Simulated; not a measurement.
# Charge states of V_Br in KBr

A Br vacancy (V_Br) in KBr (Fm3̄m), in a supercell of 54 atoms. The energies are HSE06 results of an electronic-structure code. Zero on the horizontal axis is the valence edge.

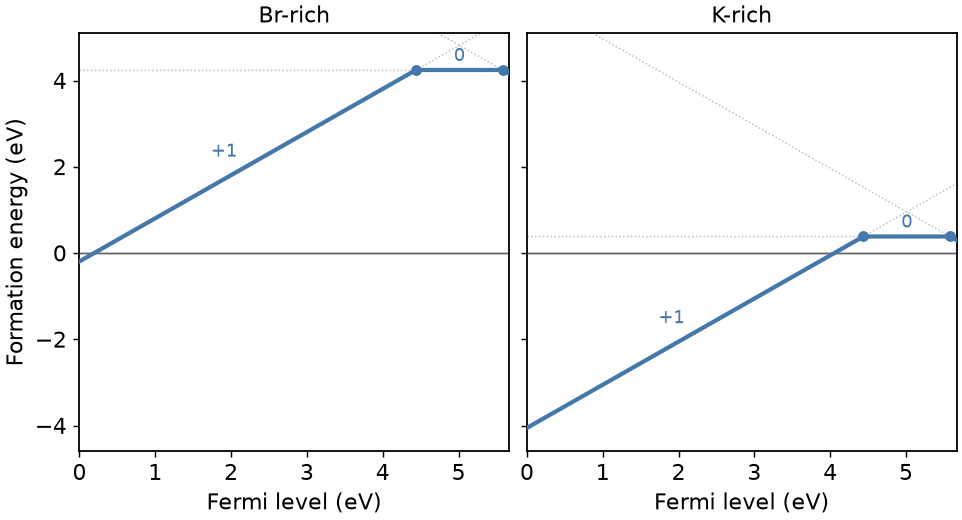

From the valence edge to the conduction edge the lowest charge state goes +1 → 0 → −1. The transition levels are ε(+1/0) = 4.44 eV and ε(0/−1) = 5.58 eV above the valence edge. ε(0/−1) lies so close to a band edge that a cell of 54 atoms can't tell it from a shallow level. Going from Br-rich to K-rich conditions lowers all formation energies by 3.86 eV and leaves the transition levels where they are. Dotted lines continue the other charge states. Under Br-rich and K-rich conditions the energy falls below zero for some positions of the Fermi level, where the crystal would take up the defect by itself. Compounds other than the host aren't considered in these limits. Charge states from +1 to −1 were run. Charged states carry corrections for the periodic images and the potential's zero, of up to 0.40 eV. The gap is 5.67 eV in HSE06.

Unless a measurement is named, the values are calculated.

Measured cost of this study's runs, whether or not they are used above, all on 4 threads of Arm Neoverse V1, shared host:

| run | level | formula | atoms | charge | k-mesh | cutoff | wall time |
| --- | --- | --- | --- | --- | --- | --- | --- |
| relaxation of atoms, from a saved state | HSE06 | K27Br26 | 53 | -1 | 1×1×1 | 420 eV | 6.2 min |
| relaxation of atoms, from a saved state | HSE06, spin-polarised | K27Br26 | 53 | 0 | 1×1×1 | 420 eV | 12 min |
| relaxation of atoms, from a saved state | HSE06 | K27Br26 | 53 | +1 | 1×1×1 | 420 eV | 6.1 min |
| SCF, from a saved state | HSE06 | K27Br26 | 53 | -1 | 1×1×1 | 420 eV | 12 min |
| SCF and fields at the nuclei, from a saved state | HSE06, spin-polarised | K27Br26 | 53 | 0 | 1×1×1 | 420 eV | 20 min |
| SCF, from a saved state | HSE06 | K27Br26 | 53 | +1 | 1×1×1 | 420 eV | 9 min |
| SCF and bands | HSE06 | KBr | 2 | 0 | 3×3×3 | 420 eV | 4.6 min |
| place-levels (post-processing) | HSE06 | K27Br26 | 53 | 0 | – | – | 0.19 s |

Each time is that of one step. Some steps read the files of earlier runs, which need not all be listed here.
